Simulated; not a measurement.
# Relaxation around Bi on the Ga site in GaP

Bi on the Ga site in GaP, a crystal with space group F4̄3m: charge state −1, in a supercell of 54 atoms whose total spin moment was set to 1 μB. The atoms were relaxed with r²SCAN.

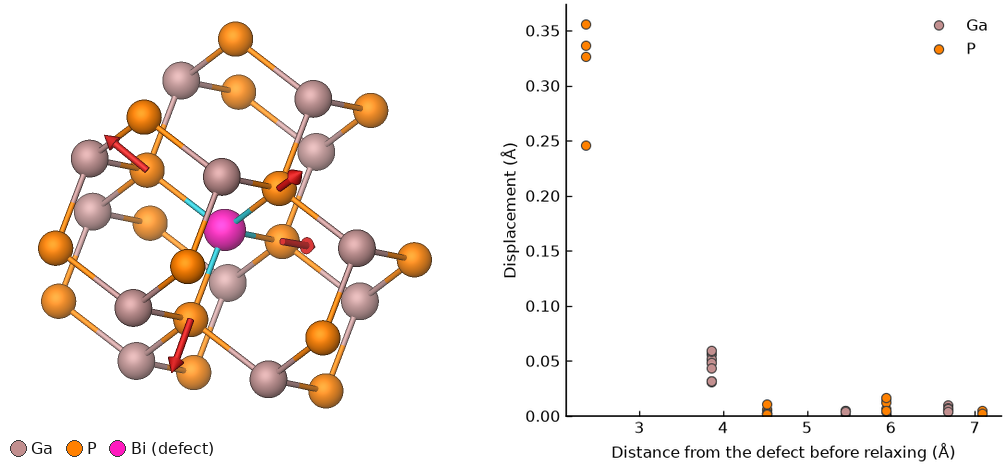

Left: the surroundings of the defect before relaxing, with arrows 4 times as long as the displacements. Right: how far each other atom moves.

The nearest neighbours of the Bi atom are four P. Their distance from it grows from 2.36 to 2.68 Å on average. The largest displacement of another atom is 0.36 Å; beyond 5.8 Å, half the shortest distance between a defect and its periodic image, no atom moves by more than 0.02 Å.

The run (relaxation of atoms, r2SCAN, spin-polarised, Ga26BiP27, 54 atoms, charge -1, k-mesh 2×2×2, cutoff 500 eV) took 18 min on 4 threads of Arm Neoverse V2, shared host.
